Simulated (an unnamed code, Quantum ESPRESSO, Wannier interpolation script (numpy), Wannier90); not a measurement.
# LiTiTe2: Hall conductivities by two programs, part 2 of 2

Aim: run one cell of LiTiTe2 through two programs and see how far the Hall conductivities agree.

unnamed code, and Quantum ESPRESSO with Wannier90; PBE, plane waves, spinors with spin–orbit coupling; Wannier interpolation.

So far. Step 4 (Sums over the zone): On the meshes from coarse to fine the spin Hall component z:xy at 300 K reads 66, 48 and 51 (hbar/e) S/cm. The last step changes it by about 5 %. Step 5 (SCF on spinors, Quantum ESPRESSO): The run ends ferromagnetic, in the typed pattern.

## 8. Wannier90

Level of this step: PBE plane-wave DFT on spinors with spin-orbit coupling, PseudoDojo norm-conserving fully relativistic potentials; Wannier functions (Wannier90).

The subspace is chosen for smoothness across the zone with the frozen states kept; with no localisation steps the functions are the projections of the trial orbitals on that subspace.

w.win reads:

```
num_wann = 28
num_bands = 44
exclude_bands = 1-30
dis_win_max = 17.98
dis_froz_max = 12.41
dis_num_iter = 100
dis_conv_tol = 1e-7
dis_mix_ratio = 0.8
num_iter = 0
conv_tol = 1e-6
conv_window = 4
num_print_cycles = 50
guiding_centres = true
spinors = true
spn_formatted = true
write_u_matrices = true
begin projections
f=0.000000,0.000000,0.000000:s;d
f=0.333333,0.666667,0.238636:s;p
f=0.666667,0.333333,0.761364:s;p
end projections
begin unit_cell_cart
ang
 4.00214553 0.00000000 0.00000000
 -2.00107277 3.46595970 0.00000000
 0.00000000 0.00000000 6.87854798
end unit_cell_cart
begin atoms_frac
Li 0.00000000 0.00000000 0.50000000
Ti 0.00000000 0.00000000 0.00000000
Te 0.33333333 0.66666667 0.23863635
Te 0.66666667 0.33333333 0.76136365
end atoms_frac
mp_grid = 4 4 3
begin kpoints
 0.0000000000 0.0000000000 0.0000000000
 0.0000000000 0.0000000000 0.3333333333
 0.0000000000 0.0000000000 0.6666666667
 ... (the rest of the uniform mesh)
end kpoints
```

Run with:

```console
OMP_NUM_THREADS=1 mpirun -n 4 wannier90.x w > wannier90.out
```

The log of the run:

```text
[excerpt: banners, tables of k-points and intermediate centres left out]
                                    SYSTEM
                                    ------
                              Lattice Vectors (Ang)
                    a_1     4.002146   0.000000   0.000000
                    a_2    -2.001073   3.465960   0.000000
                    a_3     0.000000   0.000000   6.878548
                   Unit Cell Volume:      95.41423  (Ang^3)
                        Reciprocal-Space Vectors (Ang^-1)
                    b_1     1.569954   0.906413  -0.000000
[...]
 All done: wannier90 exiting
```

Wannier90's subspace iteration was stopped at its cap, which is common practice; the check of the interpolation is the first test of the model.

Read from the output:

```yaml
gauge_invariant_spread: 48.72 Å²
diagonal_spread: 3.198 Å²
off_diagonal_spread: 20.54 Å²
total_spread: 72.46 Å²
```

Interpolated by postw90 (geninterp) along a path through the zone, the model misses the run's bands near the Fermi energy by 20 meV r.m.s. (101 meV at most).

## 9. Sums over the zone

The same sums are made on Wannier90's model.

A script takes Wannier90's subspace and gauge as they are, with no iterations of its own, and reads the exact spin matrices. Pairs of states closer than 0.02 eV are damped in the spin and orbital sums (the key broadening serves the optics alone). Meshes are rounded to multiples of the Wannier mesh, and the results are averaged over the point group, which imposes its zeros and equalities. Vectors are given as (σ_yz, σ_zx, σ_xy). The axis is that of the majority spin, which the programs print as a positive magnetization (up less down electrons); the magnetic moment of electrons points against their spin, so papers that count along it give the other sign.

berry.in reads:

```
seed = w
model = wannier90
reduce_mesh = true
fermi_energy = 9.62992
temperature = 300
threads = 4
electrons = 17
moments = 0.000 0.000 0.001  0.000 0.000 0.830  -0.000 0.000 -0.040  -0.000 0.000 -0.040
meshes = 24 24 18  52 52 39  80 80 60
outer_window = -2.99 17.98
frozen_window = -2.99 12.41
broadening = 0.05
plane = -0.0 -0.5 -0.5  0 1 0  0 0 1
plane_points = 61
node_window = 0.2
node_mesh = 14
```

Run with:

```console
python berry.py berry.in
```

The log of the run:

```text
Wannier interpolation of Berry-phase quantities

 bands 44, functions 28, k-points 48 (4 4 3), neighbours 8
 states in the outer window: 38 to 43; frozen: 26 to 27
 subspace: Omega_I = 48.7242 A^2 [...]; least singular value of the projections 3.66e-03; [...]; share on the trial orbitals 0.9325
 total spread 72.4613 A^2
   n      centre (A)                     spread (A^2)
   1   -0.3581    0.2195   -0.0188     9.5815
   2    0.0194    0.0594   -0.6584     6.6319
   3    0.0000    0.0000    0.0020     1.3356
   4   -0.0001    0.0002    0.0012     1.5882
   5   -0.0001    0.0000    0.0000     1.4367
   6   -0.0001    0.0009    0.0043     1.7216
[...]
sums are averaged over 12 operations of the point group (6 with time reversal)
 Fermi level of the model for 17 electrons at 300 K: 9.6302 eV (+0 meV from the typed one)
 model ready after 3 s

 anomalous Hall conductivity at the Fermi level (S/cm)
   mesh            T = 0: yz          zx          xy    |  T: yz          zx          xy       seconds   points summed
   24   24   18          0.0         0.0      -173.8  |         0.0         0.0      -180.6       3.9     10368
   52   52   39          0.0         0.0      -154.0  |         0.0         0.0      -145.7       4.3     11088
   80   80   60          0.0         0.0      -150.6  |         0.0         0.0      -151.7      14.0     37488
 mesh 24 24 18: spin Hall z:xy x:yz y:zx      73.3     -43.3       1.4; orbital   -1528.6     -70.0    2461.6; Nernst   0.000   0.000  -1.579
 mesh 52 52 39: spin Hall z:xy x:yz y:zx      52.8     -46.3      -3.4; orbital   -1527.7     -77.4    2461.3; Nernst   0.000   0.000  -1.441
 mesh 80 80 60: spin Hall z:xy x:yz y:zx      53.8     -46.4      -3.5; orbital   -1526.0     -77.5    2461.8; Nernst   0.000   0.000  -1.442
 largest part removed by the averaging on the shifted mesh 24 24 18 (noise of model and mesh): ahc 1, shc 14, ohc 16

 at the Fermi level, T = 300 K: states below 17.000, density of states 1.437 /eV a cell
 anomalous Nernst conductivity yz zx xy (A/(m K)):     0.000     0.000    -1.442
 plasma energies xx yy zz (eV):    1.245    1.245    0.750
 spin moment of the model (muB):    0.000    0.000    0.967
 orbital moment about the atoms (muB):   0.0000   0.0000  -0.0376
 spin Hall conductivity ((hbar/e) S/cm); rows current, columns field
   x        -8.0        0.0        0.0
             0.0        8.0      -46.4
             0.0        3.5        0.0
   y         0.0        8.0       46.4
             8.0        0.0        0.0
            -3.5        0.0        0.0
   z         0.0       53.8        0.0
           -53.8        0.0        0.0
             0.0        0.0        0.0
 orbital (atom-centred) Hall conductivity ((hbar/e) S/cm); rows current, columns field
   x      -278.4        0.0        0.0
             0.0      278.4      -77.5
             0.0    -2461.8        0.0
   y         0.0      278.4       77.5
           278.4        0.0        0.0
          2461.8        0.0        0.0
   z         0.0    -1526.0        0.0
          1526.0        0.0        0.0
             0.0        0.0        0.0
[...]
curvature map on 61 x 61 points: largest |Omega| x y z (A^2)      330.5      990.4     4506.9

 touching points of neighbouring bands within 0.2 eV: 2 found (1 s; the search isn't exhaustive)
    k (fractional)              lower band  E-EF (eV)  Chern number
   0.0179   0.0109   0.1529       17      -0.068       +1
  -0.0076   0.0230  -0.1621       17      -0.056 line or unresolved

 done after 28 s
```

Elapsed: 29 s, on 4 threads; peak memory 0.22 GiB.

The model follows the run's bands within 1.5 eV of the Fermi energy to 20 meV r.m.s. and 101 meV at worst, inside the 50 and 400 meV that were set as limits.

On the meshes from coarse to fine the Hall conductivity along the spin axis at 300 K reads -181, -146 and -152 S/cm. The last step changes it by about 4 %.

On the meshes from coarse to fine the spin Hall component z:xy at 300 K reads 73, 53 and 54 (hbar/e) S/cm. The last step changes it by about 2 %.

## 10. The two chains compared

Potentials: norm-conserving in the unnamed code, norm-conserving in Quantum ESPRESSO (PseudoDojo in both, but not the same files for Te). Cutoffs 910 and 966 eV, self-consistent meshes 6×6×3 and 6×6×3, smearing 0.05 and 0.05 eV.

```tsv
quantity	unnamed code	Quantum ESPRESSO
Hall conductivity along the spin axis (S/cm)	-130	-152
Nernst conductivity along the spin axis (A/(m K))	-1.41	-1.44
spin Hall conductivity ((hbar/e) S/cm)	51	54
miss along the path near the Fermi energy, r.m.s. (eV)	0.01633	0.0205
```

The runs together. Table of anomalous Hall conductivity by shift of the Fermi energy, zero at the neutral filling:

```tsv
shift of the Fermi energy (eV)	unnamed code (S/cm)	Quantum ESPRESSO (S/cm)
-1.4	55.0	46.0
-1.2	43.4	27.6
-1.0	38.2	30
-0.8	94.2	109
-0.6	207	242
-0.4	513	480
-0.2	-363	-275
0.0	-130	-152
0.2	92.2	17.4
0.4	108	41.3
0.6	60.8	-6.90
0.8	-7.3	-11.7
1.0	-12.4	9.9
1.2	-249	-108
1.4	34.5	11.9
```

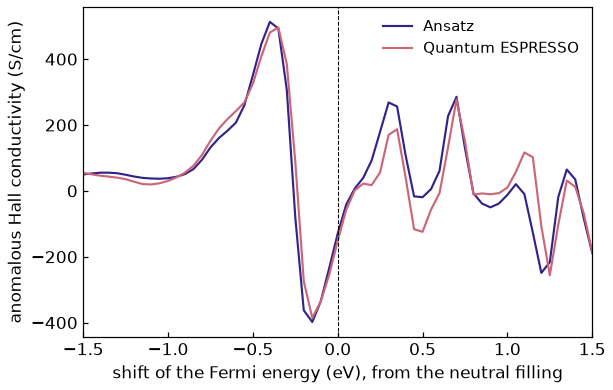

Anomalous Hall conductivity against shift of the Fermi energy.

## 11. Size in conductance quanta

The volume an atom is 23.85 Å³, and its cube root, d = 2.88 Å, serves as a length scale. One conductance quantum over that length gives (e²/h)/d = 3.874×10⁻⁵ S / 2.88×10⁻⁸ cm = 1345 S/cm. The computed -152 S/cm is -0.11 of that. For a sample with a resistivity of 50 μΩ cm (σ = 2×10⁴ S/cm, a value assumed for the example) the Hall angle would be -152/20000 = -0.76 %.

## 12. Results

```yaml
hall_conductivity_along_the_spin_axis_dft: -130 S/cm
hall_conductivity_along_the_spin_axis_quantum_espresso: -152 S/cm
spin_hall_conductivity_dft: 51 (hbar/e) S/cm
spin_hall_conductivity_quantum_espresso: 54 (hbar/e) S/cm
```

What this shows: The Hall conductivities, -130 and -152, differ by 14 % of the larger, which lies inside the last mesh step of the sums (31), so no difference between the programs is shown. The spin Hall conductivities, 51 and 54, differ by 5.6 % of the larger. In doubt for the unnamed code: the Hall value (not converged in the mesh). A shift of the Fermi energy by ±0.1 eV moves the largest component of the unnamed-code model between -336 and 6.6 S/cm, so doping, disorder or another functional can change it much. Over the scan the two curves (xy) lie furthest apart at a shift of 1.15 eV (-127 against 102), which is 45 % of the larger curve's peak. Both models are summed by one script on like meshes, so this tests the states and the Wannier functions, not the sum. The spin operators differ too: projected for the unnamed code, exact for Quantum ESPRESSO. postw90, at 0 K, on coarse meshes and at the typed Fermi energy, gives a Hall vector of (-1, -3, -193) S/cm on 24×24×18; sums at 0 K on such meshes scatter, so these are rough checks. The self-consistent runs give net moments of 0.94 and 0.94 μB a cell. In the results only the spin Hall component with the spin along the moments is given; where spin–orbit splittings are small, it also hangs on the damping of close pairs (0.02 eV here). Only the intrinsic part is computed; wherever there are carriers, scattering adds side-jump and skew parts of either sign. The typed magnetic state was kept; it was not shown to be the lowest, and a real sample may order otherwise. The cell comes from a database of computed structures and need not be a phase that has been made.

[Logs and program files are shortened in this print: banners, set-up blocks, solver, clock and traceback lines can be left out without a mark of their own.]

[Logs are printed without paths, hosts, clocks, repeated set-up lines and the standing remarks that a program may print on its own settings, such as how far it seeks lower states.]

[Hosts, paths, dates, database ids (printed as entryN), source tags and the programs' standing remarks are cut or masked in the printed files.]

[Where a cell is said to come from a database of computed structures, the database is the Materials Project.]

[Lattice constants of own cells that a recipe calls measured were typed without a cited source.]

[This study's Quantum ESPRESSO runs used version 7.5.]
